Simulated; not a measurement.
**Polarisability and absorbance of two-dimensional PbO2 (model structure)**

Aim: how much light one layer of PbO2 (model structure) absorbs, and at which energies. The cell was made here by substitution or stacking, whether or not such a phase is known.

Method: DFT, PBE, plane-wave PAW, default files, scalar-relativistic, independent-particle optical response without local fields.

## (1) Starting point

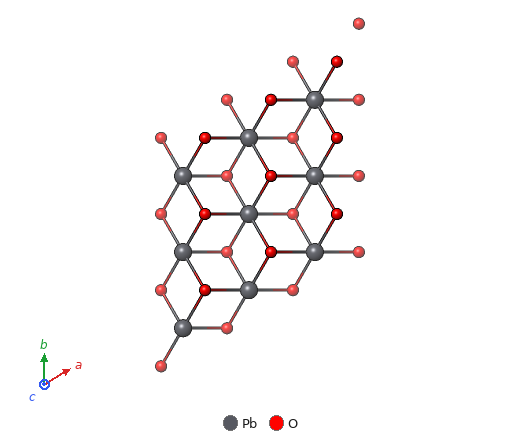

The starting structure, seen from above (lead dark grey, oxygen red). 3×3×1 cells are drawn. Bonds to atoms that aren't drawn are left out. Some periodic images of atoms are drawn too.

The cell holds 3 atoms: 1 Pb and 2 O. Cell: a = 3.309 Å, b = 3.309 Å, c = 27.956 Å, α = 90.0°, β = 90.0°, γ = 60.0°. All Sn replaced by Pb in a single layer of SnO2. Vacuum lies along c. The height across the vacuum is the one that the program set for its solve, not the one typed.

## (2) Relaxation

Spectra hang on bond lengths, so the cell is first brought to its minimum.

This step: DFT, PBE, plane-wave PAW, default files, scalar-relativistic, relaxation.

File input.yaml:

```yaml
crystal:
  lattice:
    - [3.30937203, 0.0, 0.0]
    - [1.65468602, 2.86600025, 0.0]
    - [0.0, 0.0, 18.03074667]
  atoms:
    - { symbol: Pb, position: [0.33333333, 0.33333333, 0.5] }
    - { symbol: O, position: [0.0, 0.0, 0.44237743] }
    - { symbol: O, position: [0.66666667, 0.66666667, 0.55762257] }
  periodic: [true, true, false]
kpoints:
  mp_grid: { grid: [9, 9, 1] }
scf:
  occupations: { method: fermi_dirac, width: 0.05 }
hamiltonian:
  xc: pbe
  pseudopotentials: { kind: paw }
output:
  forces: true
  stress: true
relax:
  f_tol: 0.02
  max_steps: 50
  cell: {}
```

Run with:

```bash
dft run input.yaml --threads 4 --pin off --max-ram 8192MiB --backend cpu --events-out ev --progress --plain --runs-dir out
```

Numbers of over 12 decimals in the logs are rounded to 6 here.

What it wrote:

```text
Warning: crystal.periodic: the lattice vector that does not repeat stood 0.000° off the slab's normal, 18.031 Å along it as the deck builds it. The run solves the slab on a vector along the normal, 27.956 Å long, with every atom where it was (on the deck's vector they left 15.95 Å outside them, and the widest stretch free of ions among them is 1.04 Å). A fractional position that the run reports is one of the run's ce [...]
crystal.periodic: the lattice vector that does not repeat stood 0.000° off the slab's normal, 18.031 Å along it as the deck builds it. The run solves the slab on a vector along the normal, 27.956 Å long, with every atom where it was (on the deck's vector they left 15.95 Å outside them, and the widest stretch free of ions among them is 1.04 Å). A fractional position that the run reports is one of the run's cell, which [...]
Engine: dft, x86_64-unknown-linux-gnu
Pseudopotentials: kind: paw
Pseudopotential: Pb, paw, valence charge 14, recommended cutoff 420 eV (normal), Pb.paw
Pseudopotential: O, paw, valence charge 6, recommended cutoff 420 eV (normal), O.paw
Functional definition: PBE
  parameter kappa = 0.804
  parameter beta = 0.066725
  exchange = pbe_x(kappa = kappa, mu = beta*pi^2/3)
  correlation = pbe_c(beta = beta)
Crystal: 3 atoms, lattice volume = 265.152 Å³
Basis set: ecut = 420 eV, 5253 PW (Γ), exchange–correlation on 48×48×384 points (8 copies of the dense FFT grid, shifted against one another)
Bands: 17, of which v1, the nominal top of the filled ones, is band 13 counted from 1 (12 counted from 0)
Symmetry: 12 space group operations
Space group: P-3m1 (ITA 164), of the structure as read, at distance tolerance 6.4e-5 Å
k-points: 12 of 81
Non-local potential: Pb, projectors of the file, l = 0: 2, l = 1: 2, l = 2: 2, l = 3: 2
Non-local potential: O, projectors of the file, l = 0: 2, l = 1: 2, l = 2: 1
PAW form: soft (Blöchl's): semilocal exchange-correlation on the pseudo side does not see the compensation charge
PAW one-centre angular grid: Pb, 590 points (default); XC on 64 Gauss nodes
PAW one-centre angular grid: O, 110 points (default); XC on 64 Gauss nodes
Initial density: superposition of atomic densities (neutral atoms: chi_scale 0, normalization atom), corrected by the library's trained network
Initial wavefunctions: pseudopotential atomic-orbital guess
Functional: x = pbe(κ = 0.804, μ = 0.219515), c = pbe(β = 0.066725)
SCF iter   1: F=—  HF=-13038.299363 eV  |F-HF|=—  |Δ(HF+E_count)|=         —  Δρ=1.39e-3  dr2=4.28e-3  ethr=1.77e-3  ⟨swp⟩=13.4  Hψ=2007  notcnv=0
preconditioner: auto → none  [insulator: Δε(μ)=1.670 eV  Ē_g=16.772 eV  σ=0.050 eV  W_gap=1.00  n_scr=16 (ndim 8)  ℏωp=11.6 eV  f_vac=0.816  D(μ)=0.00/eV (n_scr^D=0)  ε∞_Penn≈1.5]
SCF iter   2: F=—  HF=-13038.300084 eV  |F-HF|=—  |Δ(HF+E_count)|=   7.22e-4  Δρ=8.15e-4  dr2=1.02e-3  ethr=1.64e-5  ⟨swp⟩=4.0  Hψ=729  notcnv=0
SCF iter   3: F=—  HF=-13038.300280 eV  |F-HF|=—  |Δ(HF+E_count)|=   1.95e-4  Δρ=3.53e-4  dr2=1.93e-4  ethr=3.93e-6  ⟨swp⟩=3.8  Hψ=490  notcnv=0
SCF iter   4: F=—  HF=-13038.300441 eV  |F-HF|=—  |Δ(HF+E_count)|=   1.61e-4  Δρ=1.50e-4  dr2=3.84e-5  ethr=7.41e-7  ⟨swp⟩=2.9  Hψ=453  notcnv=0
SCF iter   5: F=—  HF=-13038.300476 eV  |F-HF|=—  |Δ(HF+E_count)|=   3.49e-5  Δρ=3.86e-5  dr2=2.77e-6  ethr=1.48e-7  ⟨swp⟩=3.4  Hψ=445  notcnv=0
SCF iter   6: F=-13038.300486 eV  HF=-13038.300485 eV  |F-HF|=2.55e-7  |Δ(HF+E_count)|=   9.19e-6  Δρ=3.52e-6  dr2=3.72e-8  ethr=3.85e-10  ⟨swp⟩=7.2  Hψ=1484  notcnv=0
SCF 1 converged in 6 iterations: F = -13038.300486 eV  dr2 = 3.72e-8
  greatest PAW one-centre occupation: 0.988 electrons in one spin orbital (limit 2), on the Pb atom at site 0 (counted from 0), in its partial waves of l = 2
relax step   1: F+E_penalty+E_count = -13038.30048568 eV  Δ(F+E_penalty+E_count) = +0.000e0 eV  max|allowed force component| = 8.318e-1 eV/Å  Δτ_max = 0.0000 Å  P = +6.693 N/m  Ω = 265.152 Å³  fix = [c, alpha, beta]  reactions: c +0.000 N/m  (6 SCF iters, dr2 threshold 1.00e-7 eV, accepted)
Crystal: 3 atoms, lattice volume = 279.370 Å³
Basis set: ecut = 420 eV, 5469 PW (Γ), exchange–correlation on 48×48×384 points (8 copies of the dense FFT grid, shifted against one another)
Initial density: handed on by an earlier stage of this run
Initial wavefunctions: those handed on with the density
iter 1 solved again at ethr=3.39e-4 eV; its pass at ethr=3.10e-3 eV (dr2=8.80e-2 eV) is discarded
SCF iter   1: F=—  HF=-13038.448126 eV  |F-HF|=—  |Δ(HF+E_count)|=         —  Δρ=6.28e-3  dr2=9.15e-2  ethr=3.39e-4  ⟨swp⟩=2.5  Hψ=1862  notcnv=0
preconditioner: auto → none  [insulator: Δε(μ)=1.278 eV  Ē_g=16.226 eV  σ=0.050 eV  W_gap=1.00  n_scr=16 (ndim 8)  ℏωp=11.3 eV  f_vac=0.816  D(μ)=0.00/eV (n_scr^D=0)  ε∞_Penn≈1.5]
SCF iter   2: F=—  HF=-13038.431951 eV  |F-HF|=—  |Δ(HF+E_count)|=   1.62e-2  Δρ=3.80e-3  dr2=3.09e-2  ethr=3.39e-4  ⟨swp⟩=3.2  Hψ=462  notcnv=0
SCF iter   3: F=—  HF=-13038.423772 eV  |F-HF|=—  |Δ(HF+E_count)|=   8.18e-3  Δρ=8.31e-4  dr2=8.61e-4  ethr=1.19e-4  ⟨swp⟩=3.4  Hψ=562  notcnv=0
SCF iter   4: F=—  HF=-13038.423816 eV  |F-HF|=—  |Δ(HF+E_count)|=   4.43e-5  Δρ=2.50e-4  dr2=5.89e-5  ethr=3.31e-6  ⟨swp⟩=3.6  Hψ=443  notcnv=0
SCF iter   5: F=—  HF=-13038.423857 eV  |F-HF|=—  |Δ(HF+E_count)|=   4.10e-5  Δρ=2.50e-5  dr2=7.91e-7  ethr=2.26e-7  ⟨swp⟩=3.2  Hψ=417  notcnv=0
SCF iter   6: F=-13038.423858 eV  HF=-13038.423858 eV  |F-HF|=2.06e-8  |Δ(HF+E_count)|=   6.80e-7  Δρ=4.57e-6  dr2=5.34e-8  ethr=1.15e-9  ⟨swp⟩=8.2  Hψ=1137  notcnv=0
SCF 2 converged in 6 iterations: F = -13038.423858 eV  dr2 = 5.34e-8
  greatest PAW one-centre occupation: 0.987 electrons in one spin orbital (limit 2), on the Pb atom at site 0 (counted from 0), in its partial waves of l = 2
relax step   2: F+E_penalty+E_count = -13038.42385789 eV  Δ(F+E_penalty+E_count) = -1.234e-1 eV  max|allowed force component| = 3.442e-2 eV/Å  Δτ_max = 0.0270 Å  P = +0.505 N/m  Ω = 279.370 Å³  energy of the carried Pulay correction = -7.511e-3 eV  fix = [c, alpha, beta]  reactions: c +0.000 N/m  (6 SCF iters, dr2 threshold 3.00e-7 eV, accepted)
Crystal: 3 atoms, lattice volume = 281.218 Å³
Basis set: ecut = 420 eV, 5493 PW (Γ), exchange–correlation on 48×48×384 points (8 copies of the dense FFT grid, shifted against one another)
iter 1 solved again at ethr=2.10e-6 eV; its pass at ethr=3.10e-3 eV (dr2=5.45e-4 eV) is discarded
SCF iter   1: F=—  HF=-13038.423922 eV  |F-HF|=—  |Δ(HF+E_count)|=         —  Δρ=4.33e-4  dr2=5.61e-4  ethr=2.10e-6  ⟨swp⟩=4.2  Hψ=1760  notcnv=0
preconditioner: auto → none  [insulator: Δε(μ)=1.299 eV  Ē_g=16.261 eV  σ=0.050 eV  W_gap=1.00  n_scr=16 (ndim 8)  ℏωp=11.3 eV  f_vac=0.815  D(μ)=0.00/eV (n_scr^D=0)  ε∞_Penn≈1.5]
SCF iter   2: F=—  HF=-13038.423815 eV  |F-HF|=—  |Δ(HF+E_count)|=   1.06e-4  Δρ=3.04e-4  dr2=1.67e-4  ethr=2.10e-6  ⟨swp⟩=3.3  Hψ=403  notcnv=0
SCF iter   3: F=—  HF=-13038.423789 eV  |F-HF|=—  |Δ(HF+E_count)|=   2.67e-5  Δρ=8.84e-5  dr2=1.34e-5  ethr=6.42e-7  ⟨swp⟩=3.5  Hψ=414  notcnv=0
SCF iter   4: F=—  HF=-13038.423788 eV  |F-HF|=—  |Δ(HF+E_count)|=   9.55e-7  Δρ=2.74e-5  dr2=8.03e-7  ethr=5.14e-8  ⟨swp⟩=3.2  Hψ=446  notcnv=0
SCF iter   5: F=-13038.423788 eV  HF=-13038.423788 eV  |F-HF|=1.21e-8  |Δ(HF+E_count)|=   3.49e-7  Δρ=3.02e-6  dr2=1.21e-8  ethr=1.15e-9  ⟨swp⟩=7.3  Hψ=1040  notcnv=0
SCF 3 converged in 5 iterations: F = -13038.423788 eV  dr2 = 1.21e-8
relax step   3: F+E_penalty+E_count = -13038.42378811 eV  Δ(F+E_penalty+E_count) = +6.978e-5 eV  max|allowed force component| = 2.313e-2 eV/Å  Δτ_max = 0.0042 Å  P = +0.040 N/m  Ω = 281.218 Å³  energy of the carried Pulay correction = -8.458e-3 eV  fix = [c, alpha, beta]  reactions: c +0.000 N/m  (5 SCF iters, dr2 threshold 3.00e-7 eV, accepted)
[...]
relax step   4: F+E_penalty+E_count = -13038.42389091 eV  Δ(F+E_penalty+E_count) = -1.028e-4 eV  max|allowed force component| = 2.723e-3 eV/Å  Δτ_max = 0.0029 Å  P = -0.005 N/m  Ω = 281.125 Å³  energy of the carried Pulay correction = -8.411e-3 eV  fix = [c, alpha, beta]  reactions: c -0.000 N/m  (5 SCF iters, dr2 threshold 3.34e-8 eV, accepted)
[...]
relax step   5: F+E_penalty+E_count = -13038.43613656 eV  Δ(F+E_penalty+E_count) = -1.225e-2 eV  max|allowed force component| = 1.607e-3 eV/Å  Δτ_max = 0.0000 Å  P = +0.222 N/m  Ω = 281.125 Å³  fix = [c, alpha, beta]  reactions: c +0.000 N/m  stress off target by 2.22e-1 N/m on what of the cell is left free  SCF on the basis re-selected at this cell (its energy is not comparable with the rows above)  (7 SCF iters)
[...]
relax step   6: F+E_penalty+E_count = -13038.43592222 eV  Δ(F+E_penalty+E_count) = +2.143e-4 eV  max|allowed force component| = 3.760e-4 eV/Å  Δτ_max = 0.0028 Å  P = +0.022 N/m  Ω = 282.062 Å³  energy of the carried Pulay correction = -4.754e-4 eV  fix = [c, alpha, beta]  reactions: c +0.000 N/m  (5 SCF iters, dr2 threshold 8.48e-8 eV, accepted)
iter 1 solved again at ethr=5.93e-8 eV; its pass at ethr=3.10e-3 eV (dr2=1.54e-5 eV) is discarded
SCF iter   1: F=—  HF=-13038.436177 eV  |F-HF|=—  |Δ(HF+E_count)|=         —  Δρ=2.05e-5  dr2=7.99e-8  ethr=5.93e-8  ⟨swp⟩=7.2  Hψ=2980  notcnv=0
preconditioner: auto → none  [insulator: Δε(μ)=1.287 eV  Ē_g=16.229 eV  σ=0.050 eV  W_gap=1.00  n_scr=16 (ndim 8)  ℏωp=11.3 eV  f_vac=0.815  D(μ)=0.00/eV (n_scr^D=0)  ε∞_Penn≈1.5]
SCF iter   2: F=—  HF=-13038.436315 eV  |F-HF|=—  |Δ(HF+E_count)|=   1.38e-4  Δρ=9.99e-6  dr2=2.08e-8  ethr=3.07e-10  ⟨swp⟩=4.2  Hψ=578  notcnv=0
SCF iter   3: F=—  HF=-13038.436378 eV  |F-HF|=—  |Δ(HF+E_count)|=   6.35e-5  Δρ=3.35e-6  dr2=1.61e-8  ethr=7.98e-11  ⟨swp⟩=3.9  Hψ=497  notcnv=0
SCF iter   4: F=—  HF=-13038.436386 eV  |F-HF|=—  |Δ(HF+E_count)|=   7.17e-6  Δρ=6.70e-7  dr2=2.14e-10  ethr=6.18e-11  ⟨swp⟩=3.7  Hψ=456  notcnv=0
SCF iter   5: F=-13038.436387 eV  HF=-13038.436387 eV  |F-HF|=1.33e-7  |Δ(HF+E_count)|=   1.26e-6  Δρ=1.15e-7  dr2=9.29e-12  ethr=1.00e-12  ⟨swp⟩=8.8  Hψ=1734  notcnv=0
SCF 7 converged in 5 iterations: F = -13038.436387 eV  dr2 = 9.29e-12
relax step   7: F+E_penalty+E_count = -13038.43638693 eV  Δ(F+E_penalty+E_count) = -4.647e-4 eV  max|allowed force component| = 4.333e-4 eV/Å  Δτ_max = 0.0000 Å  P = +0.026 N/m  Ω = 282.062 Å³  fix = [c, alpha, beta]  reactions: c +0.000 N/m  stress off target by 2.57e-2 N/m on what of the cell is left free  SCF on the basis re-selected at this cell (its energy is not comparable with the rows above)  (5 SCF iters)
basis re-selected at this cell: Δ(F+E_penalty+E_count) = -4.647e-4 eV, ΔP = +0.003 N/m vs the last step (what re-selecting the basis moved, of the pressure what is left beyond the Pulay correction that the steps carried, after the strain that the cell walked since its last selection, with what the two solves' SCF thresholds leave and, on support functions, any second-order correction that the steps lacked; it is no m [...]
SCF converged after 5 iterations
Free energy (F): -13038.436387 eV
Harris-Foulkes:  -13038.436387 eV  (|F-HF|=1.33e-7)
Internal energy: -13038.436386 eV  (E = F + TS)
E sigma→0 (E₀):  -13038.436387 eV
Entropy (-TS):   -0.000001 eV (-0.000 meV/atom)
Fermi energy:    -7.360127 eV
--- Per-component energies (eV) ---
  E_band       = -449.366251
  E_kinetic    = 637.329703
  E_local      = -37910.575810  (includes V_loc(G=0)·N_el)
  E_nonlocal   = 451.104949
  E_hartree    = 18554.774032
  E_xc         = -363.148398
  E_vxc        = -314.666234  (∫ρ·V_xc dr)
  E_paw        = -10731.707966  (= ΣΔE_a)
  E_vpaw       = -422.111499  (= ΣTr[D̂ρ^β])
  E_aug_tail   = 0.004720  (compensation charges beyond the density's cutoff)
  E_ewald      = 16323.782385
  E_smearing   = -0.000001  (= −TS)
  E_closure    = 0.000000  (closes the sum)
  Σ components = -13038.436387   (vs F -13038.436387, Δ=0.00e0)
--- Forces (eV/Å), atoms counted from 1 ---
  atom   1  Pb    -0.00000000     0.00000000     0.00000000
  atom   2  O      0.00000000     0.00000000     0.00043328
  atom   3  O      0.00000000    -0.00000000    -0.00043328
  max |Σ_I F_I| component: 9.25e-18 eV/Å
--- 2D stress c σ (N/m, compression-positive) ---
        0.025709       0.000000      -0.000000
        0.000000       0.025709      -0.000000
       -0.000000      -0.000000       0.000000
  P = ½ c Tr σ = 0.0257 N/m
--- Relaxed structure (5 steps of the walk, 5 accepted, 2 SCFs on fresh bases) ---
  F+E_penalty+E_count = -13038.43638693 eV   max|allowed force component| = 4.333e-4 eV/Å   (the final SCF, on the basis selected at the relaxed cell)
  cell:  # Å, volume = 282.0617 Å³
    - [3.413264, -2.9773757958471755e-9, 0]
    - [1.706632, 2.955973, 0]
    - [0, 0, 27.955912]
  atoms:
    - { symbol: Pb, position: [0.333333, 0.333333, 0.322485] }
    - { symbol: O, position: [0, 0, 0.284500] }
    - { symbol: O, position: [0.666667, 0.666667, 0.360471] }
```

Elapsed: 8.5 s, on 4 threads of Intel Xeon Platinum 8488C (Sapphire Rapids), shared host; peak memory 0.6 GiB; 21 s of CPU time.

With the open boundary the program solves in a cell lengthened to 28.0 Å along the normal; volumes below are of that cell.

The steps of the relaxation:

```
step  energy less that of the first step (eV)  largest force component (eV/Å)  volume (Å³)
   1                                   0.0000                          0.8318       265.15
   2                                  -0.1234                          0.0344       279.37
   3                                  -0.1233                          0.0231       281.22
   4                                  -0.1234                          0.0027       281.12
  5*                                  -0.1357                          0.0016       281.12
   6                                  -0.1354                          0.0004       282.06
  7*                                  -0.1359                          0.0004       282.06
```

Relaxation steps marked * repeat the geometry before them on a plane-wave basis chosen anew for their cell, so energy and pressure can jump there.

Forces are held to the 12 operations that the run works with; a distortion that breaks them can't arise in this run.

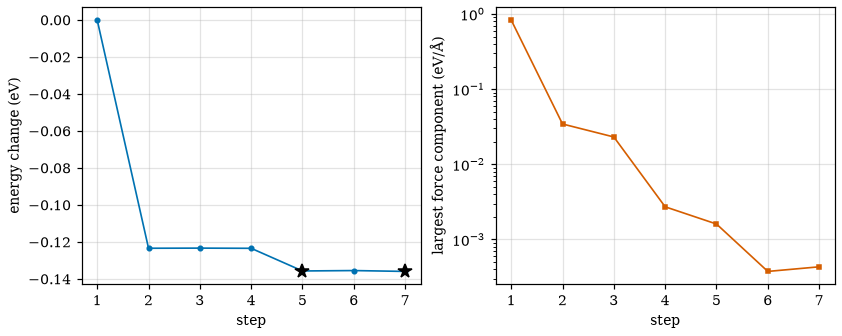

Energy and largest force along the relaxation. Stars mark steps on a basis chosen anew.

```
cell as run  before  after  change
      a (Å)   3.309  3.413  +3.1 %
      b (Å)   3.309  3.413  +3.1 %
```

The atoms that moved most (Å, along periodic axes as changes of fractional coordinates times the final cell, across vacuum about the mean position):

```
atom     dx     dy      dz  length
  O3  0.000  0.000   0.023   0.023
  O2  0.000  0.000  -0.023   0.023
```

The relaxed structure:

```xyz
3
Lattice="3.4133 0.0000 0.0000 1.7066 2.9560 0.0000 0.0000 0.0000 27.9559" Properties=species:S:1:pos:R:3
Pb    1.7066    0.9853    9.0154
O     0.0000    0.0000    7.9534
O     3.4133    1.9706   10.0773
```

The relaxation ends with a largest force component of 4.3e-4 eV/Å.

## (3) Ground state and bands

The self-consistent density comes first; it also tells whether there is a gap, which decides the occupations and the need for a Drude term.

This step: DFT, PBE, plane-wave PAW, default files, scalar-relativistic, ground state.

The cell differs from the one that the last finished run ended in (c 27.956 → 17.120 Å).

File input.yaml:

```yaml
crystal:
  lattice:
    - [3.4132639558, -3.0e-09, 0.0]
    - [1.7066319805, 2.9559732941, 0.0]
    - [0.0, 0.0, 17.12]
  atoms:
    - { symbol: Pb, position: [0.3333333333, 0.3333333333, 0.5] }
    - { symbol: O, position: [0.0, 0.0, 0.4379714786] }
    - { symbol: O, position: [0.6666666667, 0.6666666667, 0.5620285214] }
kpoints:
  mp_grid: { grid: [9, 9, 1] }
  band_path:
    path:
      - [0.0, 0.0, 0.0]
      - [0.0, -0.5, 0.0]
      - [0.33333333, -0.33333333, 0.0]
      - [0.0, 0.0, 0.0]
    npoints: 20
scf:
  occupations: { method: fermi_dirac, width: 0.05 }
  n_extra_bands: 7
hamiltonian:
  xc: pbe
  pseudopotentials: { kind: paw }
output:
  forces: true
  stress: true
  populations: true
  write_bands: true
```

What it wrote:

```text
[...]
Crystal: 3 atoms, lattice volume = 172.733 Å³
Basis set: ecut = 420 eV, 3381 PW (Γ), exchange–correlation on 48×48×240 points (8 copies of the dense FFT grid, shifted against one another)
Bands: 20, of which v1, the nominal top of the filled ones, is band 13 counted from 1 (12 counted from 0)
Symmetry: 12 space group operations
[...]
k-points: 12 of 81
[...]
SCF iter   1: F=—  HF=-13038.434004 eV  |F-HF|=—  |Δ(HF+E_count)|=         —  Δρ=1.61e-3  dr2=3.21e-3  ethr=1.77e-3  ⟨swp⟩=8.1  Hψ=1572  notcnv=0  defer=4
[...]
SCF iter   7: F=-13038.436398 eV  HF=-13038.436398 eV  |F-HF|=2.13e-9  |Δ(HF+E_count)|=   1.03e-7  Δρ=4.31e-7  dr2=1.23e-10  ethr=9.77e-11  ⟨swp⟩=7.0  Hψ=1104  notcnv=0
SCF 1 converged in 7 iterations: F = -13038.436398 eV  dr2 = 1.23e-10
[...]
NSCF: frozen V_eff on 61 k-points
SCF converged after 7 iterations
an eigenvalue changed by more than its tolerance at an iteration that met the thresholds in force, so the SCF went on 1 time: the last check found none over its tolerance
Free energy (F): -13038.436398 eV
[...]
Internal energy: -13038.436397 eV  (E = F + TS)
E sigma→0 (E₀):  -13038.436397 eV
Entropy (-TS):   -0.000001 eV (-0.000 meV/atom)
Fermi energy:    -3.479848 eV
[...]
--- Forces (eV/Å), atoms counted from 1 ---
  atom   1  Pb    -0.00000000    -0.00000000     0.00000000
  atom   2  O      0.00000000     0.00000000     0.00029434
  atom   3  O     -0.00000000    -0.00000000    -0.00029434
  max |Σ_I F_I| component: 2.31e-18 eV/Å
--- Stress (GPa, compression-positive) ---
        0.014922       0.000000      -0.000000
        0.000000       0.014922      -0.000000
       -0.000000      -0.000000      -0.001376
  P = ⅓ Tr σ = 0.0095 GPa (0.095 kbar)
--- Band table (eV; the first three rows and the last of 12) ---
  k-point 0: bands = [... 9 lower, -5.3600, -4.7358, -4.5493, -4.5493, -2.9234, 0.9649, 3.5151, 3.7998, ... 3 higher]
  k-point 1: bands = [... 9 lower, -5.5344, -4.9193, -4.5350, -4.5227, -2.5141, 1.3593, 3.6471, 4.0195, ... 3 higher]
  k-point 2: bands = [... 9 lower, -5.9523, -5.1469, -4.4645, -4.4552, -1.7353, 2.1083, 3.8140, 4.6668, ... 3 higher]
  k-point 11: bands = [... 9 lower, -7.1149, -6.4066, -4.2925, -4.2925, -0.4391, 4.6429, 4.9739, 4.9739, ... 3 higher]
--- Löwdin populations: 3 sites ---
  site symbol       q [e]
     0     Pb     12.4734
     1      O      6.6884
     2      O      6.6884
  spilling = 0.005765 (of n_electrons = 26.000000)
```

Run time: 1.6 s. Hardware: 4 threads; peak memory 0.52 GiB.

This step gave:

| Quantity | Value |
| --- | --- |
| free energy | -13038.4364 eV |
| Fermi energy | -3.480 eV |
| gap by band count | 1.287 eV |
| electrons | 26 |
| symmetry operations | 12 |
| gap on the path | 1.285 eV |
| least direct gap on the path | 1.626 eV |

There is a gap, 1.28 eV on the path, so no carriers' term is needed.

The electronic bands at the labelled points (eV, zero at the Fermi level; v1 is the highest filled band, c1 the lowest empty one):

```
point     v4     v3     v2     v1    c1    c2    c3     c4
    Γ  -1.88  -1.26  -1.07  -1.07  0.56  4.45  7.00   7.28
    M  -3.24  -1.82  -0.88  -0.76  2.52  5.99  8.52  10.17
    K  -3.63  -2.93  -0.81  -0.81  3.04  8.12  8.45   8.45
    Γ  -1.88  -1.26  -1.07  -1.07  0.56  4.45  7.00   7.28
```

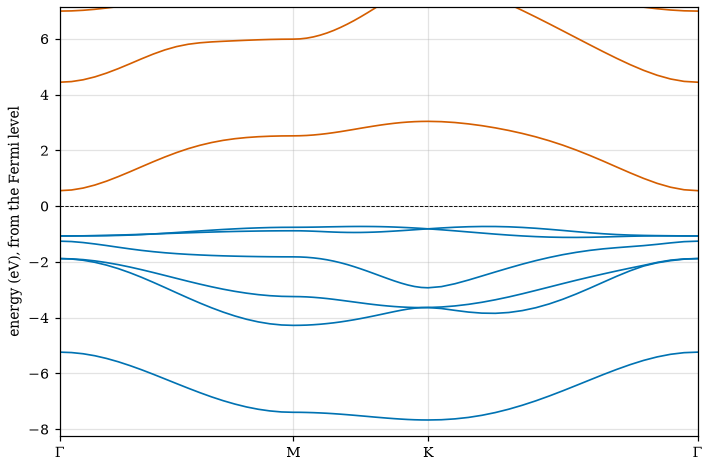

Electronic bands along the path; lines of filled and empty bands in two colours.

(Continued in part 2 of 2.)

[Logs are printed without paths, hosts, clocks, repeated set-up lines and the standing remarks that a program may print on its own settings, such as how far it seeks lower states.]

[Hosts, paths, dates, database ids (printed as entryN), source tags and the programs' standing remarks are cut or masked in the printed files.]
